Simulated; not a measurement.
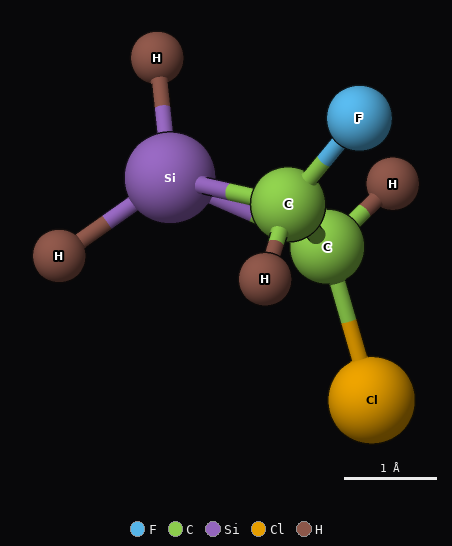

**Figure 1.** The structure as given in the input (ball-and-stick view, seen at a tilt).

# C2H4ClFSi: molecular dynamics (part 1 of 2)

- system: C2H4ClFSi, SMILES FC1[SiH2]C1Cl
- method: RKS r2SCAN/def2-SVP

The geometry comes from this level: PBE0-D4/def2-TZVP. Figures and captions count atoms from 1; the log counts them from 0 in places.

Output
```
Functional definition: r2SCAN
  name "r2SCAN"
  cite "Furness, Kaplan, Ning, Perdew & Sun, J. Phys. Chem. Lett. 11, 8208 (2020) doi:10.1021/acs.jpclett.0c02405"
  cite "Furness, Kaplan, Ning, Perdew & Sun, J. Phys. Chem. Lett. 11, 9248 (2020) doi:10.1021/acs.jpclett.0c03077"
  parent r2scan
  parameter k0 = 0.174
  parameter k1 = 0.065
  parameter a1 = 4.9479
  exchange = r2scan_x(k0 = k0, k1 = k1, a1 = a1)
  correlation = r2scan_c
1087 factors; their error is unknown
mean field evaluation 1: about -25235.5528 eV, gradient 4.5e1 eV
mean field evaluation 2: about -25224.1317 eV, gradient 7.5e1 eV
mean field evaluation 4: about -25240.5238 eV, gradient 3.3e0 eV
mean field evaluation 8: about -25240.5449 eV, gradient 4.6e-2 eV
mean field evaluation 16: about -25240.4629 eV, gradient 8.4e-5 eV
mean field -25240.46293409 eV, -927.5699042275 hartree, gradient 2.2e-5 eV, S^2 0.000000; 0 other end points of the search recorded, 0 dependent functions left out
the calculation of the forces begins
reference -25240.46294232 eV, -927.5699045302 hartree; 28, 28 occupied and 70, 70 virtual orbitals, 1087 factors
md step     0: t =     0.00 fs  T =   622.2 K  F+E_penalty+E_count = -25240.46293409 eV  E_kin = 0.723856 eV  (29 SCF iters)
these checks for a lower state are left out or cut short: starts, cluster_reference, orbital_swaps, neighbouring_geometries, increment
1087 factors; their error is unknown
mean field -25240.45210444 eV, -927.5695062451 hartree, gradient 1.7e-5 eV, S^2 0.000000; 0 other end points of the search recorded, 0 dependent functions left out
the calculation of the forces begins
reference -25240.45211267 eV, -927.5695065477 hartree; 28, 28 occupied and 70, 70 virtual orbitals, 1087 factors
md step     1: t =     0.50 fs  T =   626.6 K  F+E_penalty+E_count = -25240.45210444 eV  E_kin = 0.728980 eV  (32 SCF iters)
[... from here on the SCF iterations and repeated set-up lines of each step are left out, up to the last step ...]
md step     2: t =     1.00 fs  T =   597.1 K  F+E_penalty+E_count = -25240.42671973 eV  E_kin = 0.694616 eV  (32 SCF iters)
md step     3: t =     1.50 fs  T =   557.9 K  F+E_penalty+E_count = -25240.39297994 eV  E_kin = 0.649071 eV  (33 SCF iters)
md step     4: t =     2.00 fs  T =   516.0 K  F+E_penalty+E_count = -25240.35636900 eV  E_kin = 0.600254 eV  (33 SCF iters)
md step     5: t =     2.50 fs  T =   515.0 K  F+E_penalty+E_count = -25240.31913382 eV  E_kin = 0.599162 eV  (32 SCF iters)
md step     6: t =     3.00 fs  T =   492.8 K  F+E_penalty+E_count = -25240.28313240 eV  E_kin = 0.573318 eV  (32 SCF iters)
md step     7: t =     3.50 fs  T =   488.1 K  F+E_penalty+E_count = -25240.25383743 eV  E_kin = 0.567825 eV  (32 SCF iters)
md step     8: t =     4.00 fs  T =   497.4 K  F+E_penalty+E_count = -25240.23155953 eV  E_kin = 0.578640 eV  (32 SCF iters)
md step     9: t =     4.50 fs  T =   456.3 K  F+E_penalty+E_count = -25240.21317790 eV  E_kin = 0.530776 eV  (33 SCF iters)
md step    10: t =     5.00 fs  T =   443.1 K  F+E_penalty+E_count = -25240.19647270 eV  E_kin = 0.515501 eV  (33 SCF iters)
md step    11: t =     5.50 fs  T =   461.9 K  F+E_penalty+E_count = -25240.18206841 eV  E_kin = 0.537362 eV  (33 SCF iters)
md step    12: t =     6.00 fs  T =   469.8 K  F+E_penalty+E_count = -25240.16858586 eV  E_kin = 0.546587 eV  (32 SCF iters)
md step    13: t =     6.50 fs  T =   468.2 K  F+E_penalty+E_count = -25240.15643306 eV  E_kin = 0.544677 eV  (32 SCF iters)
md step    14: t =     7.00 fs  T =   445.4 K  F+E_penalty+E_count = -25240.14790512 eV  E_kin = 0.518132 eV  (33 SCF iters)
md step    15: t =     7.50 fs  T =   433.3 K  F+E_penalty+E_count = -25240.13971739 eV  E_kin = 0.504091 eV  (33 SCF iters)
md step    16: t =     8.00 fs  T =   422.7 K  F+E_penalty+E_count = -25240.13236733 eV  E_kin = 0.491794 eV  (33 SCF iters)
md step    17: t =     8.50 fs  T =   404.7 K  F+E_penalty+E_count = -25240.12929839 eV  E_kin = 0.470754 eV  (30 SCF iters)
md step    18: t =     9.00 fs  T =   359.1 K  F+E_penalty+E_count = -25240.12914862 eV  E_kin = 0.417755 eV  (33 SCF iters)
md step    19: t =     9.50 fs  T =   380.3 K  F+E_penalty+E_count = -25240.12887025 eV  E_kin = 0.442462 eV  (33 SCF iters)
md step    20: t =    10.00 fs  T =   384.3 K  F+E_penalty+E_count = -25240.12446873 eV  E_kin = 0.447049 eV  (33 SCF iters)
md step    21: t =    10.50 fs  T =   394.5 K  F+E_penalty+E_count = -25240.11493888 eV  E_kin = 0.458899 eV  (33 SCF iters)
md step    22: t =    11.00 fs  T =   373.6 K  F+E_penalty+E_count = -25240.10250129 eV  E_kin = 0.434575 eV  (33 SCF iters)
md step    23: t =    11.50 fs  T =   368.6 K  F+E_penalty+E_count = -25240.09470776 eV  E_kin = 0.428828 eV  (33 SCF iters)
md step    24: t =    12.00 fs  T =   403.7 K  F+E_penalty+E_count = -25240.09709950 eV  E_kin = 0.469599 eV  (33 SCF iters)
md step    25: t =    12.50 fs  T =   395.5 K  F+E_penalty+E_count = -25240.11151724 eV  E_kin = 0.460104 eV  (32 SCF iters)
md step    26: t =    13.00 fs  T =   389.1 K  F+E_penalty+E_count = -25240.13669226 eV  E_kin = 0.452603 eV  (33 SCF iters)
md step    27: t =    13.50 fs  T =   403.4 K  F+E_penalty+E_count = -25240.16737708 eV  E_kin = 0.469323 eV  (33 SCF iters)
md step    28: t =    14.00 fs  T =   440.3 K  F+E_penalty+E_count = -25240.19656858 eV  E_kin = 0.512266 eV  (32 SCF iters)
md step    29: t =    14.50 fs  T =   445.8 K  F+E_penalty+E_count = -25240.21824590 eV  E_kin = 0.518641 eV  (33 SCF iters)
md step    30: t =    15.00 fs  T =   512.7 K  F+E_penalty+E_count = -25240.22876517 eV  E_kin = 0.596462 eV  (33 SCF iters)
md step    31: t =    15.50 fs  T =   479.8 K  F+E_penalty+E_count = -25240.22640501 eV  E_kin = 0.558188 eV  (33 SCF iters)
md step    32: t =    16.00 fs  T =   475.5 K  F+E_penalty+E_count = -25240.21481697 eV  E_kin = 0.553116 eV  (33 SCF iters)
md step    33: t =    16.50 fs  T =   463.4 K  F+E_penalty+E_count = -25240.20123711 eV  E_kin = 0.539105 eV  (33 SCF iters)
md step    34: t =    17.00 fs  T =   456.5 K  F+E_penalty+E_count = -25240.18766168 eV  E_kin = 0.531011 eV  (32 SCF iters)
md step    35: t =    17.50 fs  T =   476.1 K  F+E_penalty+E_count = -25240.17815575 eV  E_kin = 0.553878 eV  (33 SCF iters)
md step    36: t =    18.00 fs  T =   466.6 K  F+E_penalty+E_count = -25240.17383242 eV  E_kin = 0.542872 eV  (30 SCF iters)
md step    37: t =    18.50 fs  T =   448.5 K  F+E_penalty+E_count = -25240.17023102 eV  E_kin = 0.521722 eV  (33 SCF iters)
md step    38: t =    19.00 fs  T =   438.3 K  F+E_penalty+E_count = -25240.16888253 eV  E_kin = 0.509884 eV  (33 SCF iters)
md step    39: t =    19.50 fs  T =   404.9 K  F+E_penalty+E_count = -25240.17057131 eV  E_kin = 0.470995 eV  (33 SCF iters)
md step    40: t =    20.00 fs  T =   427.3 K  F+E_penalty+E_count = -25240.17475447 eV  E_kin = 0.497083 eV  (31 SCF iters)
md step    41: t =    20.50 fs  T =   428.7 K  F+E_penalty+E_count = -25240.17812745 eV  E_kin = 0.498715 eV  (33 SCF iters)
md step    42: t =    21.00 fs  T =   417.1 K  F+E_penalty+E_count = -25240.17858924 eV  E_kin = 0.485252 eV  (33 SCF iters)
md step    43: t =    21.50 fs  T =   386.1 K  F+E_penalty+E_count = -25240.17534101 eV  E_kin = 0.449109 eV  (33 SCF iters)
md step    44: t =    22.00 fs  T =   438.0 K  F+E_penalty+E_count = -25240.16977292 eV  E_kin = 0.509598 eV  (33 SCF iters)
md step    45: t =    22.50 fs  T =   438.2 K  F+E_penalty+E_count = -25240.16013957 eV  E_kin = 0.509814 eV  (32 SCF iters)
md step    46: t =    23.00 fs  T =   426.7 K  F+E_penalty+E_count = -25240.14298247 eV  E_kin = 0.496365 eV  (33 SCF iters)
md step    47: t =    23.50 fs  T =   394.8 K  F+E_penalty+E_count = -25240.11851095 eV  E_kin = 0.459299 eV  (32 SCF iters)
md step    48: t =    24.00 fs  T =   381.9 K  F+E_penalty+E_count = -25240.08706310 eV  E_kin = 0.444242 eV  (31 SCF iters)
md step    49: t =    24.50 fs  T =   362.3 K  F+E_penalty+E_count = -25240.04869584 eV  E_kin = 0.421490 eV  (33 SCF iters)
these checks for a lower state are left out or cut short: starts, cluster_reference, orbital_swaps, neighbouring_geometries, increment
1087 factors; their error is unknown
mean field -25240.00850538 eV, -927.5532042805 hartree, gradient 1.8e-5 eV, S^2 0.000000; 0 other end points of the search recorded, 0 dependent functions left out
the calculation of the forces begins
reference -25240.00851355 eV, -927.5532045808 hartree; 28, 28 occupied and 70, 70 virtual orbitals, 1087 factors
1087 factors; their error is unknown
mean field evaluation 416: about -25240.0901 eV, gradient 5.3e-2 eV
mean field -25240.00850538 eV, -927.5532042805 hartree, gradient 2.3e-5 eV, S^2 0.000000; 1 other end points of the search recorded, 0 dependent functions left out
the calculation of the forces begins
reference -25240.00851355 eV, -927.5532045808 hartree; 28, 28 occupied and 70, 70 virtual orbitals, 1087 factors
md step    50: t =    25.00 fs  T =   321.5 K  F+E_penalty+E_count = -25240.00850538 eV  E_kin = 0.374041 eV  (30 SCF iters)
```

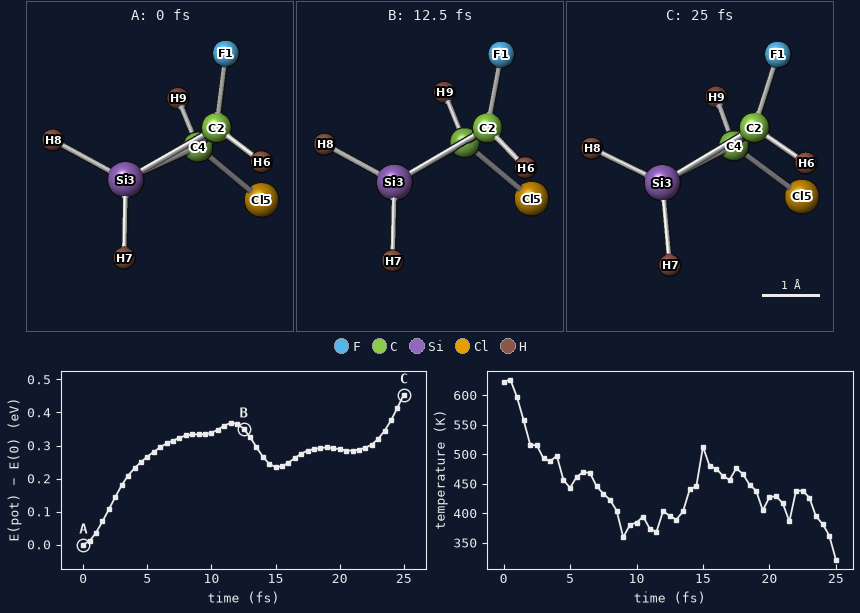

**Figure 2.** Frames of the molecular dynamics (ball-and-stick, seen at a tilt) above the curves, on which the letters mark them. The trajectory kept here has 51 frames over 25 fs. The temperature starts at 622 K, ranges from 322 to 627 K and averages 428 K over the second half. The potential energy ends 0.454 eV above its first value. After an unweighted best fit of the last frame on the first, the root-mean-square displacement is 0.14 Å.

```
Total energy: -25240.00851355 eV, -927.5532045808 hartree
Atom 0 at    -1.595212    -0.848520     1.069251 Å, force     0.646785    -0.826401    -0.279543 eV/Å
Atom 1 at    -0.380876    -0.285139     0.727958 Å, force    -1.071682     1.750572     0.201173 eV/Å
Atom 2 at     1.060071    -0.591216    -0.499350 Å, force    -0.315870     1.864209     1.726008 eV/Å
Atom 3 at    -0.424377     0.597188    -0.514428 Å, force     0.285278    -0.973002     0.092528 eV/Å
Atom 4 at    -0.425173     2.299082    -0.174496 Å, force     0.095357     1.209399    -0.145396 eV/Å
Atom 5 at    -0.169393     0.470513     1.531068 Å, force     0.669324    -0.981819    -0.094986 eV/Å
Atom 6 at     2.372602     0.023923    -0.055267 Å, force    -0.399537    -0.472029    -0.179817 eV/Å
Atom 7 at     1.013030    -1.551245    -1.520684 Å, force     0.085025    -1.336059    -1.167084 eV/Å
Atom 8 at    -1.230834     0.347866    -1.212246 Å, force     0.005318    -0.234871    -0.152883 eV/Å
Dipole moment:     0.384290    -0.256917    -0.229326 e Å
```

Trajectory as extended XYZ (Å, eV, eV/Å), 22 of the 51 frames kept, from step=0 to step=50
```
9
Properties=species:S:1:pos:R:3:forces:R:3 step=0 time_fs=0.0 energy=-25240.46293 temperature=622.2
F    -1.5740   -1.0290    0.9400   -0.0650  -0.1249  -0.0063
C    -0.4716   -0.2406    0.7738   -0.3170  -0.1305  -0.1415
Si    1.0044   -0.5713   -0.3305    0.3373  -0.2081  -0.1110
C    -0.4195    0.6313   -0.4544    0.0753  -0.0492   0.2015
Cl   -0.4230    2.3810   -0.2909    0.0250   0.4747   0.0201
H    -0.2196    0.2841    1.6949    0.1279   0.2281   0.3314
H     2.3216   -0.1457    0.1823    0.1024   0.0492   0.0506
H     1.0038   -1.6645   -1.3224   -0.0159  -0.0854  -0.0861
H    -1.1336    0.3085   -1.2100   -0.2700  -0.1539  -0.2588
9
Properties=species:S:1:pos:R:3:forces:R:3 step=2 time_fs=1.0 energy=-25240.42672 temperature=597.1
F    -1.5755   -1.0196    0.9418   -0.2551  -0.2726  -0.0565
C    -0.4750   -0.2395    0.7675    0.0009  -0.0191   0.5636
Si    1.0035   -0.5674   -0.3370    0.0740  -0.9193  -0.6440
C    -0.4237    0.6250   -0.4589    0.5671   0.2911   0.7749
Cl   -0.4199    2.3769   -0.2832   -0.0304   0.4150  -0.0831
H    -0.2031    0.2495    1.7229    0.0163   0.1304  -0.2762
H     2.3074   -0.1627    0.1731    0.4140   0.1909   0.1903
H     1.0143   -1.7038   -1.3341   -0.0392   0.4051   0.2895
H    -1.1268    0.2813   -1.1898   -0.7476  -0.2216  -0.7586
9
Properties=species:S:1:pos:R:3:forces:R:3 step=5 time_fs=2.5 energy=-25240.31913 temperature=515.0
F    -1.5766   -1.0063    0.9436   -0.6585  -0.5717  -0.0987
C    -0.4821   -0.2391    0.7618    0.5346   0.0358   1.2251
Si    1.0022   -0.5621   -0.3455   -0.1621  -1.6388  -1.1014
C    -0.4304    0.6155   -0.4647    0.7162   0.4893   1.0119
Cl   -0.4179    2.3700   -0.2711   -0.1156   0.3438  -0.2324
H    -0.1852    0.1933    1.7577   -0.0778   0.1909  -0.8862
H     2.2988   -0.1905    0.1644    0.6864   0.3403   0.3304
H     1.0304   -1.7487   -1.3429   -0.0854   0.8720   0.5958
H    -1.1318    0.2310   -1.1755   -0.8379  -0.0615  -0.8446
9
Properties=species:S:1:pos:R:3:forces:R:3 step=7 time_fs=3.5 energy=-25240.25384 temperature=488.1
F    -1.5782   -0.9970    0.9451   -0.8785  -0.7391  -0.1089
C    -0.4857   -0.2371    0.7598    0.7609  -0.0899   1.3775
Si    1.0017   -0.5582   -0.3510   -0.2031  -1.9196  -1.2191
C    -0.4348    0.6089   -0.4676    0.5460   0.4905   0.8721
Cl   -0.4171    2.3647   -0.2629   -0.1656   0.3310  -0.3206
H    -0.1743    0.1565    1.7704   -0.0818   0.3493  -1.0194
H     2.2997   -0.2094    0.1623    0.7357   0.3948   0.3679
H     1.0339   -1.7660   -1.3420   -0.1021   1.0157   0.6596
H    -1.1412    0.1976   -1.1743   -0.6116   0.1674  -0.6091
9
Properties=species:S:1:pos:R:3:forces:R:3 step=10 time_fs=5.0 energy=-25240.19647 temperature=443.1
F    -1.5810   -0.9834    0.9483   -1.1190  -0.9273  -0.0673
C    -0.4890   -0.2347    0.7596    1.0064  -0.2901   1.1924
Si    1.0011   -0.5543   -0.3626   -0.0495  -1.9908  -1.0747
C    -0.4406    0.6002   -0.4716   -0.0953   0.1964   0.3148
Cl   -0.4178    2.3563   -0.2511   -0.2168   0.3508  -0.4250
H    -0.1528    0.1144    1.7732   -0.0717   0.5860  -0.9311
H     2.3127   -0.2338    0.1616    0.5331   0.3973   0.3078
H     1.0359   -1.7724   -1.3319   -0.1157   0.9828   0.5623
H    -1.1717    0.1511   -1.1845    0.1285   0.6948   0.1206
9
Properties=species:S:1:pos:R:3:forces:R:3 step=12 time_fs=6.0 energy=-25240.16859 temperature=469.8
F    -1.5833   -0.9738    0.9509   -1.2394  -1.0298  -0.0067
C    -0.4907   -0.2324    0.7613    1.0730  -0.4420   0.7184
Si    1.0009   -0.5531   -0.3718    0.1805  -1.7902  -0.7638
C    -0.4450    0.5949   -0.4748   -0.4542   0.0049   0.0264
Cl   -0.4182    2.3522   -0.2437   -0.2398   0.3437  -0.4862
H    -0.1391    0.0961    1.7629   -0.0025   0.7683  -0.6022
H     2.3275   -0.2410    0.1637    0.2297   0.3505   0.1908
H     1.0365   -1.7641   -1.3197   -0.1157   0.7927   0.3774
H    -1.1941    0.1254   -1.1943    0.5684   1.0020   0.5459
9
Properties=species:S:1:pos:R:3:forces:R:3 step=14 time_fs=7.0 energy=-25240.14791 temperature=445.4
F    -1.5866   -0.9637    0.9537   -1.2781  -1.0816   0.0882
C    -0.4913   -0.2303    0.7648    1.0578  -0.5713   0.0156
Si    1.0013   -0.5525   -0.3814    0.4107  -1.4127  -0.3182
C    -0.4500    0.5908   -0.4782   -0.5499  -0.1151   0.0098
Cl   -0.4181    2.3485   -0.2364   -0.2582   0.3467  -0.5376
H    -0.1212    0.0880    1.7456    0.0774   0.9261  -0.1279
H     2.3465   -0.2487    0.1686   -0.1247   0.2906   0.0434
H     1.0318   -1.7463   -1.3055   -0.1019   0.4581   0.0954
H    -1.2093    0.1092   -1.1984    0.7669   1.1592   0.7313
```

Timing: the run behind this (9 atoms in its input) took 78 s of wall time on 4 threads (processor not recorded). The command was `dft run in.yaml --threads 4 --pin off --events-out ev --progress --plain --max-ram 10444MiB`. The program was a development build.
